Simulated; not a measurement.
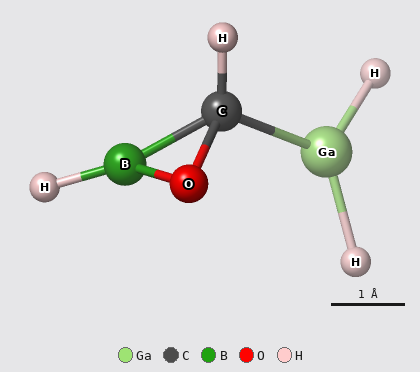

*The structure (ball-and-stick view, seen at a tilt). Sticks mark near contacts.*

# Single-point calculation of CH4BGaO

The run: single-point calculation of CH4BGaO, SMILES [GaH2][CH]1BO1. Method and program: RKS wB97M-V/def2-mTZVP.

Some settings of this run were made unusual or wrong on purpose. The geometry comes from this level: PBE0-D4/def2-TZVP.

**The input**
```yaml
crystal:
  periodic: [false, false, false]
  atoms:
    - {symbol: Ga, position_ang: [-0.822735, 1.189067, -0.479800]}
    - {symbol: C, position_ang: [0.503669, 0.048890, 0.386567]}
    - {symbol: B, position_ang: [0.461415, -1.471307, 0.366884]}
    - {symbol: O, position_ang: [1.285884, -0.924521, -0.508635]}
    - {symbol: H, position_ang: [-1.282451, 0.848954, -1.937663]}
    - {symbol: H, position_ang: [-1.433141, 2.379400, 0.338867]}
    - {symbol: H, position_ang: [1.163046, 0.486837, 1.137039]}
    - {symbol: H, position_ang: [0.124303, -2.557330, 0.696741]}
basis:
  gaussian: {orbitals: def2-mTZVP, final_grid: {core_spheres: 1, valence_spheres: 1, degree: 1}}
hamiltonian: {xc: {name: wB97M-V}}
output: {forces: true}
```

Launched with:
```bash
dft run in.yaml --threads 2 --pin off --events-out ev --progress --plain --max-ram 4352MiB
```

**The program's output**
```
Functional definition: wB97M-V
  name "wB97M-V"
  cite "Mardirossian & Head-Gordon, J. Chem. Phys. 144, 214110 (2016) doi:10.1063/1.4952647"
  cite "Becke, J. Chem. Phys. 107, 8554 (1997) doi:10.1063/1.475007"
  cite "Vydrov & Van Voorhis, J. Chem. Phys. 133, 244103 (2010) doi:10.1063/1.3521275"
  # Of w^i u^j: cxij and so on, Table III.
  parameter omega = 0.3/bohr
  parameter cx = 0.15
  parameter cx01 = 1.007
  parameter cx10 = 0.259
  parameter css00 = 0.443
  parameter css04 = -1.437
  parameter css10 = -4.535
  parameter css20 = -3.390
  parameter css43 = 4.278
  parameter cos00 = 1.000
  parameter cos10 = 1.358
  parameter cos20 = 2.924
  parameter cos21 = -8.812
  parameter cos60 = -1.390
  parameter cos61 = 9.142
  parameter b = 6.0
  parameter c = 0.01
  gx(w, u) = 1 - cx + cx01*u + cx10*w
  gss(w, u) = css00 + css04*u^4 + css10*w + css20*w^2 + css43*w^4*u^3
  gos(w, u) = cos00 + cos10*w + (cos20 + cos21*u)*w^2 + (cos60 + cos61*u)*w^6
  exchange = spin_sum(e_x_unif_sr(omega)*gx(b97_w, b97_u_x)) + cx*exact_x_sr(omega) + exact_x_lr(omega)
  correlation = spin_sum(e_c_pw_mod_same_spin*gss(b97_w, b97_u_same))
      + integral(e_c_pw_mod_opposite_spin*gos(b97_w_opposite, b97_u_opposite)) + vv10(b, c)
1036 factors; integrals over basis functions are off by at most 1.3e-3 eV
289 factors; integrals over basis functions are off by at most 9.4e-6 eV
mean field evaluation 1: about -56194.4869 eV, gradient 5.0e1 eV
mean field evaluation 2: about -56193.2704 eV, gradient 6.1e1 eV
mean field evaluation 4: about -56199.1129 eV, gradient 3.4e0 eV
mean field evaluation 8: about -56087.3979 eV, gradient 3.6e2 eV
mean field evaluation 16: about -56231.7889 eV, gradient 4.8e1 eV
mean field evaluation 32: about -56233.8437 eV, gradient 6.6e0 eV
mean field -56234.21573301 eV, -2066.5693112677 hartree, gradient 5.9e-5 eV, S^2 0.000000; 3 other end points of the search recorded, 0 dependent functions left out
the calculation of the forces begins
reference -56234.21599483 eV, -2066.5693208894 hartree; 27, 27 occupied and 83, 83 virtual orbitals, 1036 factors
Total energy: -56234.21599483 eV, -2066.5693208894 hartree
Atom 0 at    -0.822735     1.189067    -0.479800 Å, force    -3.096713     1.110241    -4.312821 eV/Å
Atom 1 at     0.503669     0.048890     0.386567 Å, force     3.861279    -6.188992     1.364420 eV/Å
Atom 2 at     0.461415    -1.471307     0.366884 Å, force     6.930257    10.237469    -5.872019 eV/Å
Atom 3 at     1.285884    -0.924521    -0.508635 Å, force    -4.483705    -5.729554     7.640216 eV/Å
Atom 4 at    -1.282451     0.848954    -1.937663 Å, force    -0.020927     0.606250     2.815840 eV/Å
Atom 5 at    -1.433141     2.379400     0.338867 Å, force     0.312901    -0.293972     0.898234 eV/Å
Atom 6 at     1.163046     0.486837     1.137039 Å, force    -2.819942    -1.391336    -1.801448 eV/Å
Atom 7 at     0.124303    -2.557330     0.696741 Å, force    -0.683149     1.649894    -0.732422 eV/Å
Dipole moment:     0.019877    -0.071422     0.354559 e Å
```

**What the run reported**

| quantity | value |
| --- | --- |
| outcome | converged |
| total energy | −56234.2160 eV |
| SCF solution under orbital rotations | stable |
| largest force (length of the vector) | 13.686 eV/Å |
| dipole moment | 1.74 D |
| hardware | 2 threads of Intel Xeon, 15 GiB of memory available, shared host |
| wall time | 26 s (CPU time 51 s) |
| peak memory | 0.38 GiB |

**What went wrong**

A setting was made wrong on purpose: grid. The run converged all the same; its numbers are those of the faulty input and shouldn't be used.
